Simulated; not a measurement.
# C2H8AlNO: single points with varied inputs

Aim: run C2H8AlNO under a spread of inputs, and see what each costs and gives.

The runs use an electronic-structure code, Gaussian basis; the settings change from run to run.

## (1) The molecule

An earlier PBE0-D4 in a triple-zeta def2 set relaxation fixed the geometry.

13 atoms, charge 0, spin multiplicity 1.

Atoms are counted from 1 here; the program's logs count them from 0.

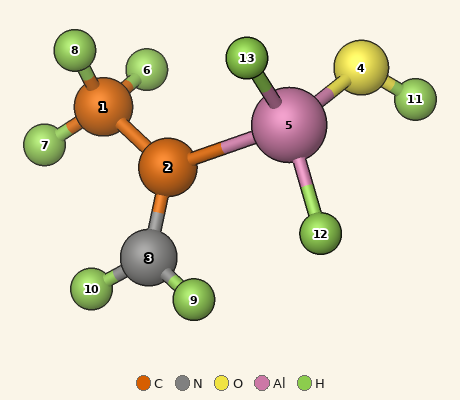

The structure; carbon orange, nitrogen grey, oxygen yellow, aluminium pink, hydrogen green; atoms are numbered from 1 in the order of the file.

## (2) B97/def2-SVP

This run has atoms shaken by 0.08 Å, high accuracy.

in.yaml reads:

```yaml
crystal:
  periodic: [false, false, false]
  atoms:
    - {symbol: C, position_ang: [-1.676175, -0.356963, -0.106849]}
    - {symbol: C, position_ang: [-0.261834, -0.315443, 0.409031]}
    - {symbol: N, position_ang: [0.155023, -1.608281, 0.540227]}
    - {symbol: O, position_ang: [1.169748, 1.651129, -1.594252]}
    - {symbol: Al, position_ang: [1.218993, 1.017053, 0.069755]}
    - {symbol: H, position_ang: [-1.698508, 0.055691, -1.154267]}
    - {symbol: H, position_ang: [-2.347053, -1.120367, 0.055791]}
    - {symbol: H, position_ang: [-2.068368, 0.714260, 0.443465]}
    - {symbol: H, position_ang: [1.155367, -1.683626, 0.953968]}
    - {symbol: H, position_ang: [-0.575747, -2.233331, 0.871098]}
    - {symbol: H, position_ang: [1.865722, 1.227642, -2.052427]}
    - {symbol: H, position_ang: [2.342564, 0.051452, 0.537392]}
    - {symbol: H, position_ang: [0.766882, 2.299995, 1.147561]}
basis:
  gaussian: {orbitals: def2-SVP}
hamiltonian: {xc: {name: B97}}
accuracy: high
output: {forces: true}
```

Run with:

```sh
$ dft run in.yaml --threads 4 --pin off --events-out ev --progress --plain --max-ram 10444MiB
```

Standard output, cut to the lines that bear on the results:

```text
Functional definition: B97
  name "B97"
  cite "Becke, J. Chem. Phys. 107, 8554 (1997) doi:10.1063/1.475007"
[...]
      + integral(e_c_pw_opposite_spin*poly(b97_u_opposite, cos0, cos1, cos2))
2751 factors; integrals over basis functions are off by at most 2.5e-8 eV
[...]
mean field -12328.15102827 eV, -453.0511939682 hartree, gradient 4.3e-8 eV, S^2 0.000000; 0 other end points of the search recorded, 0 dependent functions left out
[...]
reference -12328.15103091 eV, -453.0511940649 hartree; 24, 24 occupied and 90, 90 virtual orbitals, 2751 factors
Total energy: -12328.15103091 eV, -453.0511940649 hartree
Atom 0 at    -1.676175    -0.356963    -0.106849 Å, force     1.035061     7.758184     1.257265 eV/Å
Atom 1 at    -0.261834    -0.315443     0.409031 Å, force    -0.695682    -4.273820    -2.819472 eV/Å
Atom 2 at     0.155023    -1.608281     0.540227 Å, force     1.711714     2.654722     2.529474 eV/Å
Atom 3 at     1.169748     1.651129    -1.594252 Å, force    -1.053459    -0.004811     1.447565 eV/Å
Atom 4 at     1.218993     1.017053     0.069755 Å, force    -0.757213     2.856176     0.783610 eV/Å
Atom 5 at    -1.698508     0.055691    -1.154267 Å, force     0.238866    -0.565675     0.464791 eV/Å
Atom 6 at    -2.347053    -1.120367     0.055791 Å, force    -1.536895    -2.445001     0.540717 eV/Å
Atom 7 at    -2.068368     0.714260     0.443465 Å, force     0.226668    -2.781722    -1.241736 eV/Å
Atom 8 at     1.155367    -1.683626     0.953968 Å, force    -1.839046    -0.257160    -0.883190 eV/Å
Atom 9 at    -0.575747    -2.233331     0.871098 Å, force     0.230739    -0.872150    -0.288635 eV/Å
Atom 10 at     1.865722     1.227642    -2.052427 Å, force     1.247943    -0.628668    -1.305415 eV/Å
Atom 11 at     2.342564     0.051452     0.537392 Å, force     0.833074    -0.583147     0.076002 eV/Å
Atom 12 at     0.766882     2.299995     1.147561 Å, force     0.358232    -0.856927    -0.560974 eV/Å
Dipole moment:    -0.644618    -1.407327     0.148584 e Å
```

Wall time 8.5 s (4 threads of AMD EPYC 9R14, shared host); peak memory 0.76 GiB.

Largest force 7.927 eV/Å, dipole 7.47 D.

## (3) r2SCANh/def2-TZVPP

This run has D4 dispersion.

in.yaml reads:

```yaml
crystal:
  periodic: [false, false, false]
  atoms:
    - {symbol: C, position_ang: [-1.702143, -0.190797, -0.148777]}
    - {symbol: C, position_ang: [-0.288761, -0.344657, 0.240918]}
    - {symbol: N, position_ang: [0.081047, -1.481859, 0.727658]}
    - {symbol: O, position_ang: [1.244529, 1.575746, -1.552397]}
    - {symbol: Al, position_ang: [1.231680, 1.077301, 0.108379]}
    - {symbol: H, position_ang: [-1.730750, 0.121895, -1.197177]}
    - {symbol: H, position_ang: [-2.323275, -1.082439, -0.007071]}
    - {symbol: H, position_ang: [-2.125501, 0.647955, 0.412073]}
    - {symbol: H, position_ang: [1.059893, -1.593241, 0.980660]}
    - {symbol: H, position_ang: [-0.545708, -2.268759, 0.870077]}
    - {symbol: H, position_ang: [1.910459, 1.246096, -2.151882]}
    - {symbol: H, position_ang: [2.420450, 0.055184, 0.570325]}
    - {symbol: H, position_ang: [0.788380, 2.202771, 1.161917]}
basis:
  gaussian: {orbitals: def2-TZVPP}
hamiltonian: {xc: {name: r2SCANh}, dispersion: d4}
output: {forces: true}
```

Same command.

Standard output, cut to the lines that bear on the results:

```text
Functional definition: r2SCANh
  name "r2SCANh"
  cite "Bursch, Neugebauer, Ehlert & Grimme, J. Chem. Phys. 156, 134105 (2022) doi:10.1063/5.0086040"
  cite "Furness, Kaplan, Ning, Perdew & Sun, J. Phys. Chem. Lett. 11, 8208 (2020) doi:10.1021/acs.jpclett.0c02405"
  cite "Furness, Kaplan, Ning, Perdew & Sun, J. Phys. Chem. Lett. 11, 9248 (2020) doi:10.1021/acs.jpclett.0c03077"
  parent r2scan
[...]
1407 factors; their error is unknown
[...]
mean field -12337.41817347 eV, -453.3917552727 hartree, gradient 3.4e-5 eV, S^2 0.000000; 0 other end points of the search recorded, 0 dependent functions left out
[...]
reference -12337.41818725 eV, -453.3917557792 hartree; 24, 24 occupied and 254, 254 virtual orbitals, 1407 factors
Total energy: -12337.48447891 eV, -453.3941919526 hartree
Atom 0 at    -1.702143    -0.190797    -0.148777 Å, force    -0.066245    -0.001889    -0.013464 eV/Å
[...]
Atom 3 at     1.244529     1.575746    -1.552397 Å, force     0.099405    -0.069584    -0.002414 eV/Å
Atom 4 at     1.231680     1.077301     0.108379 Å, force    -0.002098    -0.010747    -0.022347 eV/Å
Atom 5 at    -1.730750     0.121895    -1.197177 Å, force    -0.000708    -0.014327     0.077525 eV/Å
Atom 6 at    -2.323275    -1.082439    -0.007071 Å, force     0.040683     0.058916    -0.009754 eV/Å
Atom 7 at    -2.125501     0.647955     0.412073 Å, force     0.030407    -0.057438    -0.048776 eV/Å
Atom 8 at     1.059893    -1.593241     0.980660 Å, force    -0.089882    -0.001773    -0.017239 eV/Å
Atom 9 at    -0.545708    -2.268759     0.870077 Å, force     0.037175     0.045188    -0.009130 eV/Å
Atom 10 at     1.910459     1.246096    -2.151882 Å, force    -0.098413     0.053209     0.067599 eV/Å
Atom 11 at     2.420450     0.055184     0.570325 Å, force    -0.036038     0.043853    -0.011738 eV/Å
Atom 12 at     0.788380     2.202771     1.161917 Å, force     0.013059    -0.032885    -0.033917 eV/Å
Dipole moment:    -0.715432    -1.249521     0.105447 e Å
```

Wall time 4.3 s (4 threads of AMD EPYC 9R14, shared host); peak memory 0.84 GiB.

Largest force 0.188 eV/Å, dipole 6.93 D.

## (4) HF/cc-pVTZ

Edit in.yaml of step 3 so:

```diff
@@ -17,4 +17,4 @@
 basis:
-  gaussian: {orbitals: def2-TZVPP}
-hamiltonian: {xc: {name: r2SCANh}, dispersion: d4}
+  gaussian: {orbitals: cc-pVTZ}
+hamiltonian: {xc: {name: HF}}
 output: {forces: true}
```

Launched as before.

Standard output, cut to the lines that bear on the results:

```text
Functional definition: HF
  name "HF"
  cite "Fock, Z. Phys. 61, 126 (1930) doi:10.1007/BF01340294"
  parent pbe
[...]
1691 factors; their error is unknown
[...]
mean field -12292.54465767 eV, -451.7426839834 hartree, gradient 2.2e-5 eV, S^2 0.000000; 0 other end points of the search recorded, 0 dependent functions left out
[...]
reference -12292.54465767 eV, -451.7426839834 hartree; 24, 24 occupied and 242, 242 virtual orbitals, 1691 factors
Total energy: -12292.54465767 eV, -451.7426839834 hartree
Atom 0 at    -1.702143    -0.190797    -0.148777 Å, force    -0.712099     0.257545    -0.261989 eV/Å
Atom 1 at    -0.288761    -0.344657     0.240918 Å, force     0.230443    -0.600232     0.253020 eV/Å
Atom 2 at     0.081047    -1.481859     0.727658 Å, force     0.214658    -0.432944     0.200791 eV/Å
Atom 3 at     1.244529     1.575746    -1.552397 Å, force     0.798348    -0.482649    -0.477515 eV/Å
Atom 4 at     1.231680     1.077301     0.108379 Å, force     0.153648     0.245854    -0.127523 eV/Å
Atom 5 at    -1.730750     0.121895    -1.197177 Å, force     0.003873    -0.166504     0.315949 eV/Å
Atom 6 at    -2.323275    -1.082439    -0.007071 Å, force     0.214702     0.287725    -0.039665 eV/Å
Atom 7 at    -2.125501     0.647955     0.412073 Å, force     0.118714    -0.300227    -0.121473 eV/Å
Atom 8 at     1.059893    -1.593241     0.980660 Å, force    -0.881941    -0.014829    -0.177441 eV/Å
Atom 9 at    -0.545708    -2.268759     0.870077 Å, force     0.531445     0.671203    -0.134429 eV/Å
Atom 10 at     1.910459     1.246096    -2.151882 Å, force    -0.747787     0.411230     0.615545 eV/Å
Atom 11 at     2.420450     0.055184     0.570325 Å, force     0.041520     0.117395    -0.036012 eV/Å
Atom 12 at     0.788380     2.202771     1.161917 Å, force     0.034476     0.006432    -0.009257 eV/Å
Dipole moment:    -0.726540    -1.288864     0.113636 e Å
```

Run time: 2.5 s. Hardware: 4 threads of AMD EPYC 9R14, shared host; peak memory 0.82 GiB.

Largest force 1.052 eV/Å, dipole 7.13 D.

## (5) B2GP-PLYP/cc-pVDZ

This run has charge -1, multiplicity 2, a grid of angular degree 11.

Edit in.yaml of step 4 so:

```diff
@@ -17,4 +17,6 @@
 basis:
-  gaussian: {orbitals: cc-pVTZ}
-hamiltonian: {xc: {name: HF}}
+  gaussian: {orbitals: cc-pVDZ, final_grid: {core_spheres: 5, valence_spheres: 4, degree: 11}}
+total_charge: -1
+magnetization: {spin_polarized: true, initial_magnetization: 1}
+hamiltonian: {xc: {name: B2GP-PLYP}}
 output: {forces: true}
```

The command is unchanged.

Standard output, cut to the lines that bear on the results:

```text
Functional definition: B2GP-PLYP
  name "B2GP-PLYP"
  cite "Karton, Tarnopolsky, Lamère, Schatz & Martin, J. Phys. Chem. A 112, 12868 (2008) doi:10.1021/jp801805p"
  cite "Becke, Phys. Rev. A 38, 3098 (1988) doi:10.1103/PhysRevA.38.3098"
  cite "Lee, Yang & Parr, Phys. Rev. B 37, 785 (1988) doi:10.1103/PhysRevB.37.785"
[...]
1051 factors; integrals over basis functions are off by at most 1.2e-3 eV
[...]
mean field -12318.34514579 eV, -452.6908344336 hartree, gradient 1.1e-6 eV, S^2 0.758115; 0 other end points of the search recorded, 0 dependent functions left out
9 core orbitals not correlated: weight in the atoms' cores, before any rotation towards them, 1.000 or more for the frozen orbitals, at most 0.000 for the correlated occupied ones
reference -12318.34524690 eV, -452.6908381494 hartree; 16, 15 occupied and 89, 90 virtual orbitals, 1051 factors
[...]
Atom 3 at     1.244529     1.575746    -1.552397 Å, force     0.324521     1.108339    -1.280784 eV/Å
Atom 4 at     1.231680     1.077301     0.108379 Å, force    -1.796888    -1.834104     1.060828 eV/Å
Atom 5 at    -1.730750     0.121895    -1.197177 Å, force    -0.521382    -0.024612    -0.511062 eV/Å
Atom 6 at    -2.323275    -1.082439    -0.007071 Å, force    -0.360123    -0.395221     0.028210 eV/Å
Atom 7 at    -2.125501     0.647955     0.412073 Å, force    -0.725999     0.240474     0.207950 eV/Å
Atom 8 at     1.059893    -1.593241     0.980660 Å, force    -0.388820    -0.272711    -0.041160 eV/Å
Atom 9 at    -0.545708    -2.268759     0.870077 Å, force     0.145760    -0.043345     0.073498 eV/Å
Atom 10 at     1.910459     1.246096    -2.151882 Å, force     0.130863    -0.137971    -0.058587 eV/Å
Atom 11 at     2.420450     0.055184     0.570325 Å, force     0.527909     0.155294     0.072119 eV/Å
Atom 12 at     0.788380     2.202771     1.161917 Å, force     0.363150     0.659843     0.054602 eV/Å
Dipole moment:    -0.270389    -0.770972    -0.228655 e Å
```

Wall time 3.3 s (4 threads of AMD EPYC 9R14, shared host); peak memory 0.41 GiB.

Largest force 6.394 eV/Å, ⟨S²⟩ 0.758.

## (6) LC-wPBE/6-31G*

Edit in.yaml of step 5 so:

```diff
@@ -17,6 +17,3 @@
 basis:
-  gaussian: {orbitals: cc-pVDZ, final_grid: {core_spheres: 5, valence_spheres: 4, degree: 11}}
-total_charge: -1
-magnetization: {spin_polarized: true, initial_magnetization: 1}
-hamiltonian: {xc: {name: B2GP-PLYP}}
-output: {forces: true}
+  gaussian: {orbitals: "6-31G*"}
+hamiltonian: {xc: {name: LC-wPBE}}
```

Launched as before.

Standard output, cut to the lines that bear on the results:

```text
Functional definition: LC-wPBE
  name "LC-wPBE"
  cite "Vydrov & Scuseria, J. Chem. Phys. 125, 234109 (2006) doi:10.1063/1.2409292"
  cite "Heyd & Scuseria, J. Chem. Phys. 120, 7274 (2004) doi:10.1063/1.1668634"
  cite "Ernzerhof & Perdew, J. Chem. Phys. 109, 3313 (1998) doi:10.1063/1.476928"
  cite "Perdew, Burke & Ernzerhof, Phys. Rev. Lett. 77, 3865 (1996) doi:10.1103/PhysRevLett.77.3865"
  parent pbe
[...]
1213 factors; their error is unknown
401 factors; integrals over basis functions are off by at most 1.4e-5 eV
[...]
mean field -12332.48000616 eV, -453.2102809710 hartree, gradient 6.2e-5 eV, S^2 0.000000; 0 other end points of the search recorded, 0 dependent functions left out
reference -12332.48000616 eV, -453.2102809713 hartree; 24, 24 occupied and 71, 71 virtual orbitals, 1213 factors
Total energy: -12332.48000616 eV, -453.2102809713 hartree
```

Run time: 0.75 s. Hardware: 4 threads of AMD EPYC 9R14, shared host.

(Continued in part 2 of 2.)
